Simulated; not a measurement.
# Ti_C in C (Fd-3m), charge 0

One charge state (0) of a substitutional impurity in C (Fd-3m), run in a cell of 128 host atoms with 1 C taken out and 1 Ti put in.

Method: plane-wave PAW DFT, PBEsol; relaxation and single points of a defect supercell.

## 1. Set-up

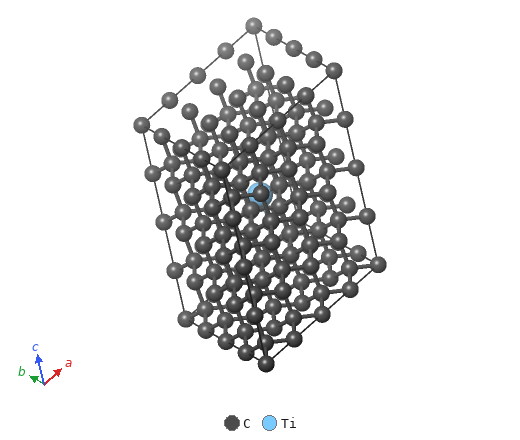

The cell as given, from a free direction (carbon dark grey, titanium blue). Bonds to atoms that aren't drawn are left out. Some periodic images of atoms are drawn too.

The cell holds 128 atoms: 127 C and 1 Ti. Cell: a = 10.052 Å, b = 10.052 Å, c = 10.052 Å, α = 60.0°, β = 60.0°, γ = 60.0°. It derives from C (space group Fd-3m). Nearest the centre at fractional (0.500, 0.500, 0.500): Ti85 at 0.00 Å, C86 at 1.54 Å, C54 at 1.54 Å, C78 at 1.54 Å, C84 at 1.54 Å, C53 at 2.51 Å, C55 at 2.51 Å, C83 at 2.51 Å.

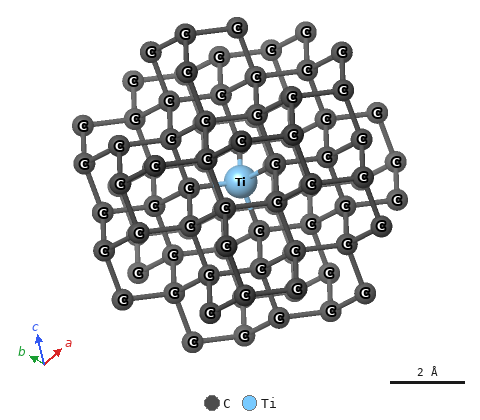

The atoms within 5 Å of the centre.

The host's dielectric constants go in as inputs: 5.87 for the electrons alone, 5.87 with the ions, from a response run on this crystal (DFPT, PBEsol) at that run's own cell.

The cell's shortest repeat is 10.1 Å.

The run is spin-polarised, with the moment locked to 2 μB.

## 2. Relaxation, PBEsol

Each atom starts 0.05 Å or so off its site in a random direction: a symmetric start keeps its symmetry, and would miss off-centre moves and Jahn–Teller distortions. Forces are taken at one point at (¼, ¼, ¼). The moment is locked at 2 μB to get this spin state; other moments, where tried, are runs of their own.

File q0_M2.relax/input.yaml:

```yaml
crystal:
  lattice:
    - [0.0, 1.77688093, 1.77688093]
    - [1.77688093, 0.0, 1.77688093]
    - [1.77688093, 1.77688093, 0.0]
  atoms:
    - { symbol: C, position: [0.0, 0.0, 0.0] }
    - { symbol: C, position: [0.25, 0.25, 0.25] }
  supercell: [4, 4, 4]
  defects: [{ substitution: { at: 84, symbol: Ti } }]
basis:
  ecutwfc: 420
  xc_grid: 2
hamiltonian:
  xc: pbesol
  pseudopotentials: { kind: paw, paw: { folder: soft_1 }, xc_functional: pbe }
kpoints:
  mp_grid: { grid: [1, 1, 1], shift: [0.25, 0.25, 0.25] }
magnetization:
  spin_polarized: true
  initial_magnetization: 2
  spin_locking: { lock_magnetization: hard }
scf:
  occupations: { method: fixed }
  max_iter: 100
output:
  forces: true
  charged_corrections: { epsilon: 5.87, static_epsilon: 5.87 }
relax:
  f_tol: 0.02
  max_steps: 80
  random_displacement: { amplitude: 0.05, seed: 9487 }
checkpoint:
  write: "../q0_M2.relax.run"
  compress: false
  write_wavefunctions: true
  write_every: 100000
```

Run with:

```sh
dft run input.yaml --threads 4 --pin off --max-ram 7536MiB --backend cpu --events-out ev --progress --plain --runs-dir out
```

Numbers of over 12 decimals in the logs are rounded to 6 here.

The program printed:

```text
[... repeated set-up lines and file paths are left out, and long positions are rounded to six places ...]
Engine: dft, aarch64-unknown-linux-gnu
Pseudopotentials: kind: paw
Pseudopotential: C, paw, valence charge 4, recommended cutoff 420 eV (normal), soft_1/C.paw
Pseudopotential: Ti, paw, valence charge 12, recommended cutoff 420 eV (normal), soft_1/Ti.paw
Functional definition: PBEsol
  exchange = pbesol_x
  correlation = pbesol_c
Crystal: 128 atoms, lattice volume = 718.100 Å³
Basis set: ecut = 420 eV, 14163 PW (Γ), exchange–correlation on 144×144×144 points (8 copies of the dense FFT grid, shifted against one another)
Bands: 389, of which v1, the nominal top of the filled ones, is band 260 counted from 1 (259 counted from 0)
Symmetry: 1 space group operations
k-points: 1
Non-local potential: C, projectors of the file, l = 0: 2, l = 1: 2, l = 2: 1
Non-local potential: Ti, projectors of the file, l = 0: 3, l = 1: 2, l = 2: 3, l = 3: 1
PAW form: soft (Blöchl's): semilocal exchange-correlation on the pseudo side does not see the compensation charge
PAW frozen core: C, regenerated for the run's functional, and the local potential with it (the file was generated under x = pbe(κ = 0.804, μ = 0.219515), c = pbe(β = 0.066725))
PAW frozen core: Ti, regenerated for the run's functional, and the local potential with it (the file was generated under x = pbe(κ = 0.804, μ = 0.219515), c = pbe(β = 0.066725))
PAW one-centre angular grid: C, 110 points (default); XC on 64 Gauss nodes
PAW one-centre angular grid: Ti, 590 points (default); XC on 64 Gauss nodes
Initial density: superposition of atomic densities (chi_scale 0.1, normalization cell, long waves kept (reshape's long-wave potential 0.29 eV rms))
Starting moments: Σ|m| = 2 μB on 128 of 128 sites
Initial wavefunctions: pseudopotential atomic-orbital guess
Functional: x = pbesol(κ = 0.804, μ = 0.123457), c = pbesol(β = 0.046)
SCF iter   1: F=—  HF=-33837.990525 eV  |F-HF|=—  |Δ(HF+E_count)|=         —  Δρ=8.86e-2 (↑8.86e-2 ↓8.78e-2)  dr2=3.64e2  dr2_m=1.77e-2  M=2.000 μB ∫|m|=2.000 μB  β_m=0.30  ethr=3.10e-3  ⟨swp⟩=4.0  Hψ=2600  notcnv=0  defer=248
preconditioner: auto → Resta (q_TF=auto, 2.585 Å⁻¹)  ε∞=4.4  [insulator: Δε(μ)=0.200 eV  Ē_g=17.036 eV  n_scr=180 (ndim 8)  ℏωp=31.4 eV  f_vac=0.000  ε∞_Penn≈4.4]
spin=Collinear: Resta preconditioning applied to the charge; magnetization (m = ρ↑ − ρ↓) channel mixes plain (no charge-response kernel on spin).
SCF iter   2: F=—  HF=-33792.874778 eV  |F-HF|=—  |Δ(HF+E_count)|=    4.51e1  Δρ=5.45e-2 (↑5.38e-2 ↓5.45e-2)  dr2=6.18e1  dr2_m=1.69e-1  M=2.000 μB ∫|m|=2.006 μB  β_m=0.36  ethr=3.10e-3  ⟨swp⟩=4.0  Hψ=1358  notcnv=0  defer=248
SCF iter   3: F=—  HF=-33778.230005 eV  |F-HF|=—  |Δ(HF+E_count)|=    1.46e1  Δρ=3.35e-2 (↑3.35e-2 ↓3.34e-2)  dr2=2.38e1  dr2_m=1.30e-1  M=2.000 μB ∫|m|=2.009 μB  β_m=0.58  ethr=3.10e-3  ⟨swp⟩=3.0  Hψ=1329  notcnv=0  defer=246
SCF iter   4: F=—  HF=-33769.542936 eV  |F-HF|=—  |Δ(HF+E_count)|=    8.69e0  Δρ=6.74e-3 (↑6.35e-3 ↓6.74e-3)  dr2=6.07e-1  dr2_m=7.90e-2  M=2.000 μB ∫|m|=2.032 μB  β_m=0.64  ethr=3.10e-3  ⟨swp⟩=2.5  Hψ=1190  notcnv=0  defer=247
SCF iter   5: F=—  HF=-33769.580969 eV  |F-HF|=—  |Δ(HF+E_count)|=   3.80e-2  Δρ=4.41e-3 (↑4.41e-3 ↓3.21e-3)  dr2=2.37e-1  dr2_m=3.29e-2  M=2.000 μB ∫|m|=2.029 μB  β_m=0.57  ethr=1.17e-4  ⟨swp⟩=3.0  Hψ=1194  notcnv=0  defer=254
SCF iter   6: F=—  HF=-33769.574674 eV  |F-HF|=—  |Δ(HF+E_count)|=   6.29e-3  Δρ=1.40e-3 (↑1.20e-3 ↓1.40e-3)  dr2=2.14e-2  dr2_m=1.84e-3  M=2.000 μB ∫|m|=2.033 μB  β_m=0.67  ethr=4.56e-5  ⟨swp⟩=3.0  Hψ=1062  notcnv=0  defer=254
SCF iter   7: F=—  HF=-33769.587344 eV  |F-HF|=—  |Δ(HF+E_count)|=   1.27e-2  Δρ=1.04e-3 (↑5.32e-4 ↓1.04e-3)  dr2=1.52e-2  dr2_m=1.54e-3  M=2.000 μB ∫|m|=2.034 μB  β_m=0.60  ethr=4.12e-6  ⟨swp⟩=3.0  Hψ=1068  notcnv=0  defer=254
SCF iter   8: F=—  HF=-33769.587567 eV  |F-HF|=—  |Δ(HF+E_count)|=   2.23e-4  Δρ=2.78e-4 (↑1.48e-4 ↓2.78e-4)  dr2=9.47e-4  dr2_m=9.43e-5  M=2.000 μB ∫|m|=2.035 μB  β_m=0.59  ethr=2.91e-6  ⟨swp⟩=3.0  Hψ=1060  notcnv=0  defer=254
SCF iter   9: F=—  HF=-33769.586978 eV  |F-HF|=—  |Δ(HF+E_count)|=   5.89e-4  Δρ=9.19e-5 (↑9.19e-5 ↓6.00e-5)  dr2=5.37e-5  dr2_m=1.49e-5  M=2.000 μB ∫|m|=2.035 μB  β_m=0.68  ethr=1.82e-7  ⟨swp⟩=2.0  Hψ=1052  notcnv=0  defer=249
SCF iter  10: F=—  HF=-33769.587001 eV  |F-HF|=—  |Δ(HF+E_count)|=   2.26e-5  Δρ=4.49e-5 (↑4.49e-5 ↓3.08e-5)  dr2=2.22e-5  dr2_m=4.26e-6  M=2.000 μB ∫|m|=2.036 μB  β_m=0.73  ethr=1.92e-9  ⟨swp⟩=4.0  Hψ=1840  notcnv=0
SCF iter  11: F=—  HF=-33769.587006 eV  |F-HF|=—  |Δ(HF+E_count)|=   5.02e-6  Δρ=2.28e-5 (↑2.28e-5 ↓1.32e-5)  dr2=3.35e-6  dr2_m=1.19e-6  M=2.000 μB ∫|m|=2.036 μB  β_m=0.83  ethr=1.92e-9  ⟨swp⟩=4.0  Hψ=1838  notcnv=0
SCF iter  12: F=—  HF=-33769.587006 eV  |F-HF|=—  |Δ(HF+E_count)|=   2.40e-7  Δρ=1.64e-5 (↑1.64e-5 ↓3.85e-6)  dr2=1.43e-6  dr2_m=4.57e-7  M=2.000 μB ∫|m|=2.036 μB  β_m=0.85  ethr=6.45e-10  ⟨swp⟩=3.0  Hψ=1580  notcnv=0
SCF iter  13: F=-33769.587006 eV  HF=-33769.587006 eV  |F-HF|=9.97e-8  |Δ(HF+E_count)|=   3.07e-8  Δρ=4.36e-6 (↑4.36e-6 ↓2.74e-6)  dr2=1.71e-7  dr2_m=4.10e-8  M=2.000 μB ∫|m|=2.036 μB  ethr=2.76e-10  ⟨swp⟩=3.0  Hψ=1571  notcnv=0
SCF 1 converged in 13 iterations: F = -33769.587006 eV  dr2 = 1.71e-7
  greatest PAW one-centre occupation: 0.999 electrons in one spin orbital (limit 2), on the Ti atom at site 84 (counted from 0), in its partial waves of l = 1
relax step   1: F+E_penalty+E_count = -33769.58700581 eV  Δ(F+E_penalty+E_count) = +0.000e0 eV  max|allowed force component| = 1.153e1 eV/Å  Δτ_max = 0.0000 Å  (13 SCF iters, dr2 threshold 1.00e-5 eV, accepted)
[... the SCF cycles and remarks between the steps are left out from here to the last step ...]
relax step   2: F+E_penalty+E_count = -33781.70772429 eV  Δ(F+E_penalty+E_count) = -1.212e1 eV  max|allowed force component| = 5.913e0 eV/Å  Δτ_max = 0.1538 Å  (9 SCF iters, dr2 threshold 1.00e-4 eV, accepted)
relax step   3: F+E_penalty+E_count = -33785.33052989 eV  Δ(F+E_penalty+E_count) = -3.623e0 eV  max|allowed force component| = 1.352e0 eV/Å  Δτ_max = 0.2000 Å  (7 SCF iters, dr2 threshold 1.00e-4 eV, accepted)
relax step   4: F+E_penalty+E_count = -33785.32099925 eV  Δ(F+E_penalty+E_count) = +9.531e-3 eV  max|allowed force component| = 1.241e0 eV/Å  Δτ_max = 0.2000 Å  (8 SCF iters, dr2 threshold 1.00e-4 eV, rejected (line search))
relax step   5: F+E_penalty+E_count = -33785.52116182 eV  Δ(F+E_penalty+E_count) = -1.906e-1 eV  max|allowed force component| = 3.099e-1 eV/Å  Δτ_max = 0.0833 Å  (10 SCF iters, accepted)
relax step   6: F+E_penalty+E_count = -33785.50304211 eV  Δ(F+E_penalty+E_count) = +1.812e-2 eV  max|allowed force component| = 3.831e-1 eV/Å  Δτ_max = 0.1000 Å  (8 SCF iters, dr2 threshold 6.00e-6 eV, rejected (line search))
relax step   7: F+E_penalty+E_count = -33785.53096899 eV  Δ(F+E_penalty+E_count) = -9.807e-3 eV  max|allowed force component| = 1.691e-1 eV/Å  Δτ_max = 0.0500 Å  (9 SCF iters, accepted)
relax step   8: F+E_penalty+E_count = -33785.53462716 eV  Δ(F+E_penalty+E_count) = -3.658e-3 eV  max|allowed force component| = 6.057e-2 eV/Å  Δτ_max = 0.0074 Å  (7 SCF iters, dr2 threshold 1.79e-6 eV, accepted)
relax step   9: F+E_penalty+E_count = -33785.53489990 eV  Δ(F+E_penalty+E_count) = -2.727e-4 eV  max|allowed force component| = 3.431e-2 eV/Å  Δτ_max = 0.0029 Å  (7 SCF iters, dr2 threshold 4.71e-7 eV, accepted)
relax step  10: F+E_penalty+E_count = -33785.53478751 eV  Δ(F+E_penalty+E_count) = +1.124e-4 eV  max|allowed force component| = 2.085e-2 eV/Å  Δτ_max = 0.0027 Å  (7 SCF iters, rejected (line search))
relax step  11: F+E_penalty+E_count = -33785.53489991 eV  Δ(F+E_penalty+E_count) = -1.426e-9 eV  max|allowed force component| = 3.427e-2 eV/Å  Δτ_max = 0.0000 Å  (7 SCF iters, accepted)
relax step  12: F+E_penalty+E_count = -33785.53478805 eV  Δ(F+E_penalty+E_count) = +1.119e-4 eV  max|allowed force component| = 2.074e-2 eV/Å  Δτ_max = 0.0027 Å  (7 SCF iters, rejected (line search))
SCF iter   1: F=—  HF=-33785.535673 eV  |F-HF|=—  |Δ(HF+E_count)|=         —  Δρ=8.87e-5 (↑8.87e-5 ↓5.96e-5)  dr2=6.95e-5  dr2_m=1.04e-5  M=2.000 μB ∫|m|=2.105 μB  β_m=0.30  ethr=1.99e-7  ⟨swp⟩=4.0  Hψ=1468  notcnv=0  defer=254
SCF iter   2: F=—  HF=-33785.534965 eV  |F-HF|=—  |Δ(HF+E_count)|=   7.08e-4  Δρ=6.14e-5 (↑6.14e-5 ↓4.17e-5)  dr2=2.73e-5  dr2_m=5.59e-6  M=2.000 μB ∫|m|=2.105 μB  β_m=0.58  ethr=1.34e-8  ⟨swp⟩=2.0  Hψ=1310  notcnv=0  defer=242
SCF iter   3: F=—  HF=-33785.534962 eV  |F-HF|=—  |Δ(HF+E_count)|=   2.89e-6  Δρ=1.37e-5 (↑1.37e-5 ↓8.13e-6)  dr2=1.44e-6  dr2_m=3.25e-7  M=2.000 μB ∫|m|=2.105 μB  β_m=0.62  ethr=5.26e-9  ⟨swp⟩=2.0  Hψ=1056  notcnv=0  defer=242
SCF iter   4: F=—  HF=-33785.534962 eV  |F-HF|=—  |Δ(HF+E_count)|=   6.38e-8  Δρ=6.29e-6 (↑6.29e-6 ↓2.97e-6)  dr2=2.58e-7  dr2_m=7.55e-8  M=2.000 μB ∫|m|=2.105 μB  β_m=0.71  ethr=2.77e-10  ⟨swp⟩=3.0  Hψ=1062  notcnv=0  defer=242
iter 5 did not close the SCF: its close was put off for a magnetic moment that had not settled (scf_convergence_deferred on its scf_iter line)
SCF iter   5: F=-33785.534962 eV  HF=-33785.534962 eV  |F-HF|=4.00e-8  |Δ(HF+E_count)|=   4.61e-8  Δρ=3.76e-6 (↑3.76e-6 ↓1.25e-6)  dr2=9.24e-8  dr2_m=2.37e-8  M=2.000 μB ∫|m|=2.105 μB  β_m=0.85  ethr=1.92e-11  ⟨swp⟩=4.0  Hψ=1839  notcnv=0
iter 6 did not close the SCF: its close was put off for a magnetic moment that had not settled (scf_convergence_deferred on its scf_iter line)
SCF iter   6: F=-33785.534962 eV  HF=-33785.534962 eV  |F-HF|=6.33e-8  |Δ(HF+E_count)|=   2.28e-8  Δρ=2.12e-6 (↑2.12e-6 ↓1.17e-6)  dr2=7.77e-8  dr2_m=5.38e-9  M=2.000 μB ∫|m|=2.105 μB  β_m=0.79  ethr=1.78e-11  ⟨swp⟩=1.5  Hψ=1856  notcnv=0
SCF iter   7: F=-33785.534962 eV  HF=-33785.534962 eV  |F-HF|=2.91e-10  |Δ(HF+E_count)|=   8.31e-9  Δρ=4.09e-7 (↑4.09e-7 ↓2.54e-7)  dr2=1.42e-9  dr2_m=2.76e-10  M=2.000 μB ∫|m|=2.105 μB  ethr=1.49e-11  ⟨swp⟩=1.0  Hψ=1848  notcnv=0
SCF 13 converged in 7 iterations: F = -33785.534962 eV  dr2 = 1.42e-9
relax step  13: F+E_penalty+E_count = -33785.53496217 eV  Δ(F+E_penalty+E_count) = -6.226e-5 eV  max|allowed force component| = 4.193e-3 eV/Å  Δτ_max = 0.0011 Å  (7 SCF iters, accepted)
NSCF: frozen V_eff on 1 k-points
the band table was solved once a step of the walk had ended and its energy, with any forces and stress, was formed, with the checks that follow a solve (3606 applications of the Hamiltonian). They found nothing against the state; [...]
SCF converged after 7 iterations
Stability checked in part: among states of this total moment the steps that led to this state did not find it unstable. No probe was made; neither looks for a lower state of another moment (fixed_total_moment; see scf.lower_state_search)
Magnetization: 2.0000 μB (261.0000 up, 259.0000 down)
Absolute magnetization: 2.1071 μB (∫|ρ↑−ρ↓|, with the PAW one-centre terms)
Spin contamination: 0.0036 ħ² per cell (⟨S²⟩ above its minimum at these occupations)
Per-site moments (μB) at R_I (Å): [(-5.27967469884997e-5, 0.634296), (0.000772263, 0.634096), (2.7568613471119347e-5, 0.633568), [... 125 left out ...]
Free energy (F): -33785.534962 eV
Harris-Foulkes:  -33785.534962 eV  (|F-HF|=2.91e-10)
Internal energy: -33785.534962 eV  (E = F + TS)
E sigma→0 (E₀):  -33785.534962 eV
Fermi energy:    15.692786 (↑ 16.626676, ↓ 14.019630) eV
--- Per-component energies (eV) ---
  E_band       = 2245.497945
  E_kinetic    = 11782.235791
  E_local      = -7869.292159  (includes V_loc(G=0)·N_el)
  E_nonlocal   = 2991.985888
  E_hartree    = 2076.499563
  E_xc         = -6157.233388
  E_vxc        = -7631.540069  (∫ρ·V_xc dr)
  E_paw        = -13230.066433  (= ΣΔE_a)
  E_vpaw       = -1180.893635  (= ΣTr[D̂ρ^β])
  E_aug_tail   = 0.002512  (compensation charges beyond the density's cutoff)
  E_ewald      = -23382.485884
  E_core_change = 2.819146  (= ΣΔE_core)
  E_smearing   = -0.000000  (= −TS)
  E_closure    = 0.000000  (closes the sum)
  Σ components = -33785.534962   (vs F -33785.534962, Δ=0.00e0)
--- Forces (eV/Å), atoms counted from 1 ---
  atom   1  C      0.00009796     0.00030327     0.00000678
  atom   2  C      0.00009018    -0.00013020    -0.00012886
  [... 50 atoms left out ...]
  atom  53  C      0.00212340    -0.00045822     0.00049514
  atom  54  C     -0.00419240    -0.00114123    -0.00361175
  atom  55  C      0.00062146    -0.00107645     0.00063790
  [... 5 atoms left out ...]
  atom  61  C     -0.00055985     0.00004683     0.00100300
  [... 16 atoms left out ...]
  atom  78  C     -0.00068459     0.00081941    -0.00127353
  atom  79  C     -0.00029999     0.00035699    -0.00010228
  [... 4 atoms left out ...]
  atom  84  C      0.00016439     0.00236394    -0.00159367
  atom  85  Ti    -0.00150664    -0.00082787     0.00322731
  atom  86  C     -0.00164319    -0.00124615     0.00249477
  atom  87  C     -0.00005971     0.00031274    -0.00062101
  [... 41 atoms left out ...]
  max |Σ_I F_I| component: 3.12e-5 eV/Å
--- Band table (eV) ---
  k-point 0 ↑: bands = ["-40.2651", "-17.5155", "-16.9154", "-16.9009", [... 381 left out ...] "24.5699", "24.5911", "24.6569", "24.6635"]
  k-point 0 ↓: bands = ["-39.4446", "-16.9843", "-16.0861", "-15.7914", [... 381 left out ...] "24.5846", "24.6035", "24.6775", "24.6821"]
--- Relaxed structure (13 steps of the walk, 9 accepted, 0 SCFs on fresh bases) ---
  F+E_penalty+E_count = -33785.53496217 eV   max|allowed force component| = 4.193e-3 eV/Å
  atoms:
    - { symbol: C, position: [0.000215, 0.000368, -0.000157] }
    - { symbol: C, position: [0.062858, 0.062699, 0.062483] }
    [... 50 atoms left out ...]
    - { symbol: C, position: [0.244204, 0.499884, 0.503440] }
    - { symbol: C, position: [0.261292, 0.577842, 0.585805] }
    - { symbol: C, position: [0.242908, 0.500112, 0.758050] }
    [... 5 atoms left out ...]
    - { symbol: C, position: [0.244456, 0.753544, 0.503092] }
    [... 16 atoms left out ...]
    - { symbol: C, position: [0.571031, 0.288838, 0.570646] }
    - { symbol: C, position: [0.500696, 0.247732, 0.751148] }
    [... 4 atoms left out ...]
    - { symbol: C, position: [0.586167, 0.577818, 0.260914] }
    - { symbol: Ti, position: [0.478665, 0.518524, 0.478302] }
    - { symbol: C, position: [0.569579, 0.569829, 0.569242] }
    - { symbol: C, position: [0.500703, 0.501363, 0.750569] }
    [... 41 atoms left out ...]
```

Run time: 6.7 min. Hardware: 4 threads of Arm Neoverse V2, shared host; peak memory 3.4 GiB.

Relaxation path:

```csv
step,energy less that of the first step (eV),largest force component (eV/Å)
1,0.0000,11.5336
2,-12.1207,5.9126
3,-15.7435,1.3521
4,-15.7340,1.2407
5,-15.9342,0.3099
6,-15.9160,0.3831
7,-15.9440,0.1691
8,-15.9476,0.0606
9,-15.9479,0.0343
10,-15.9478,0.0208
11,-15.9479,0.0343
12,-15.9478,0.0207
13,-15.9480,0.0042
```

Relaxation steps 4, 6, 10, 12 were tried and not accepted.

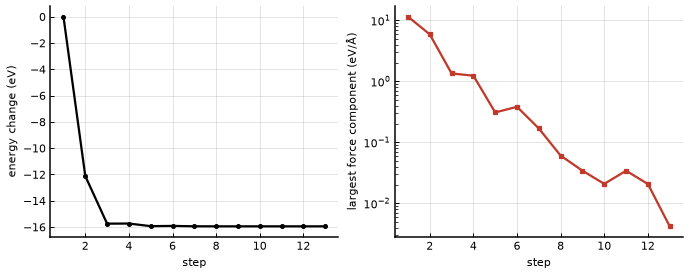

Energy and largest force along the relaxation.

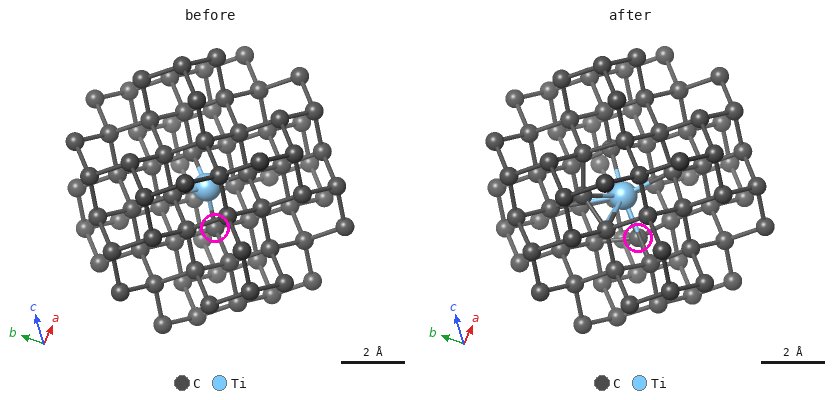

Before and after: the atoms that start within 5 Å of the centre. C84, which moves most, is ringed if it is among them.

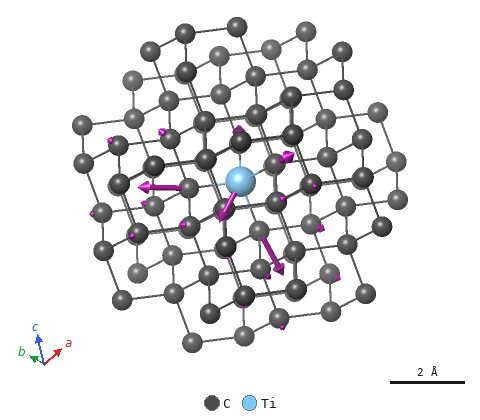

Displacements in the relaxation from the typed sites near the centre, exaggerated, the mean shift taken out; the longest in the cell stands for 0.42 Å.

The atoms that moved most (Å, from the sites as typed, ahead of the random displacement, the mean shift of all atoms taken out):

| atom | dx | dy | dz | length |
| --- | --- | --- | --- | --- |
| C84 | -0.259 | -0.195 | 0.273 | 0.424 |
| C54 | 0.273 | -0.195 | -0.259 | 0.424 |
| Ti85 | -0.024 | -0.302 | -0.024 | 0.304 |
| C78 | -0.112 | 0.122 | -0.112 | 0.200 |
| C86 | 0.098 | 0.102 | 0.098 | 0.172 |
| C115 | -0.054 | 0.010 | 0.056 | 0.079 |
| C55 | 0.056 | 0.011 | -0.054 | 0.079 |
| C83 | -0.047 | -0.013 | 0.022 | 0.053 |

The largest force component ends at 0.0042 eV/Å, within the tolerance of 0.02 eV/Å. The energy fell by 15.95 eV, counted from the randomly displaced start.

Neighbours of Ti85 at the end:

| atom | distance (Å) |
| --- | --- |
| C54 | 1.810 |
| C84 | 1.811 |
| C78 | 1.905 |
| C86 | 1.927 |
| C53 | 2.335 |
| C83 | 2.335 |
| C91 | 2.372 |
| C61 | 2.372 |

(Continued in part 2 of 2.)

[Logs are printed without paths, hosts, clocks, repeated set-up lines and the standing remarks that a program may print on its own settings, such as how far it seeks lower states.]

[Hosts, paths, dates, database ids (printed as entryN), source tags and the programs' standing remarks are cut or masked in the printed files.]

[A defect's name tells the site on which it was built; relaxed atoms can leave that site.]

[For some hosts the program warned that the k-mesh of the response run may be too coarse for force constants and the static dielectric constant; such warnings are not shown here.]
